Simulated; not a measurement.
Below: the site moment of EuZn2Sb2, space group P-3m1.

Method: LDA with U = 6 eV on Eu f; plane-wave spin-polarised DFT, collinear, default PAW files, self-consistent single point. Settings: cutoff 420 eV, 10×5×6 k-mesh, Fermi-Dirac occupations, smearing width 0.1 eV, search for lower states off, initial order antiferro q=(0,1/2,0) +-, supercell matrix ([1, 0, 0], [0, 2, 0], [0, 0, 1]), start orbitals atoms, PAW set soft 2, starting moments 7 -7 0 0 0 0 0 0 0 0 μB. The program's warnings: filled band counts differ across k points. Functional: LDA with U = 6 eV on Eu f. The state is antiferromagnetic and need not be the lowest. The cell is a computed entry of a database, at its computed volume; whether it is the phase that this substance takes at low temperature was not checked, so the results belong to this structure alone. The program's own search for lower states was off in the run that this rests on. The 4f shell is half filled, so it carries no orbital moment to first order.

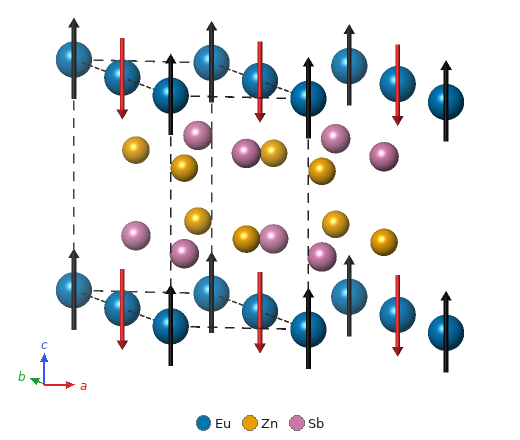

Site moment as arrows, the longest 6.94 μB. Up and down stand for the sign. Arrows give size and sign along the axis of quantisation, drawn up and down the page. The two directions have two colours. 2×1×1 cells are drawn. Some periodic images of atoms are drawn too.

Question: Read off the main features.

By Hund's rule a half-filled 4f shell holds seven parallel spins, so Eu carries about 7 μB. Opposed moments of equal size cancel, so the cell has no net moment. Symmetry leaves 3 kinds of site among the 10 atoms, and equivalent atoms carry values of equal size. Of the site moment by atom, the largest in size is 6.94 μB, on Eu1.

Run time: 57 s on 4 threads of Arm Neoverse V2, shared host (SCF, LDA+U, spin-polarised, EuZn2Sb2, 10 atoms, k-mesh 10×5×6, cutoff 420 eV).

[Hosts, paths, dates, database ids (printed as entryN), source tags and the programs' standing remarks are cut or masked in the printed files.]

[Where a cell is said to come from a database of computed structures, the database is the Materials Project.]
